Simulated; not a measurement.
# Electron bands of HfTe₂, by element

A single layer of HfTe₂ with a hexagonal cell, 3.5 Å from its lowest to its highest nuclei; a = 3.992 Å in the plane. Calculated with the PBEsol functional (a plane-wave cutoff of 420 eV and 18 × 18 × 1 k-points). The size of the dots shows how much of each state lies on each element, as shares of the weight projected on atoms.

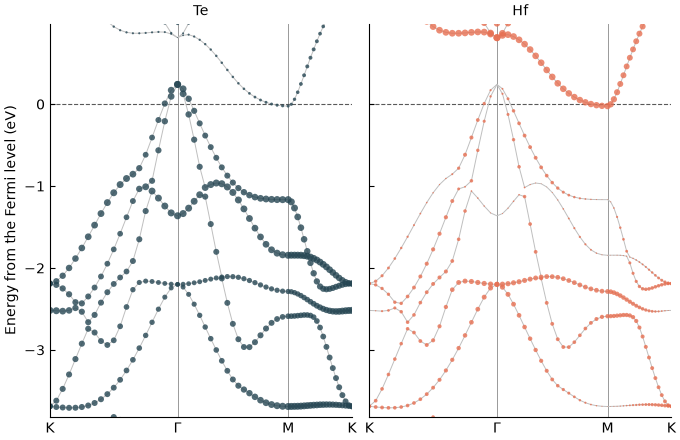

Within 0.3 eV of the Fermi level the states on these lines have 51 % of their weight on Te and 49 % on Hf. Spin–orbit coupling is left out.

Cost of the run (SCF, bands and DOS, PBEsol, HfTe2, 3 atoms, k-mesh 18×18×1, cutoff 420 eV): 9.9 s of wall time on 4 threads of Arm Neoverse V2, shared host.
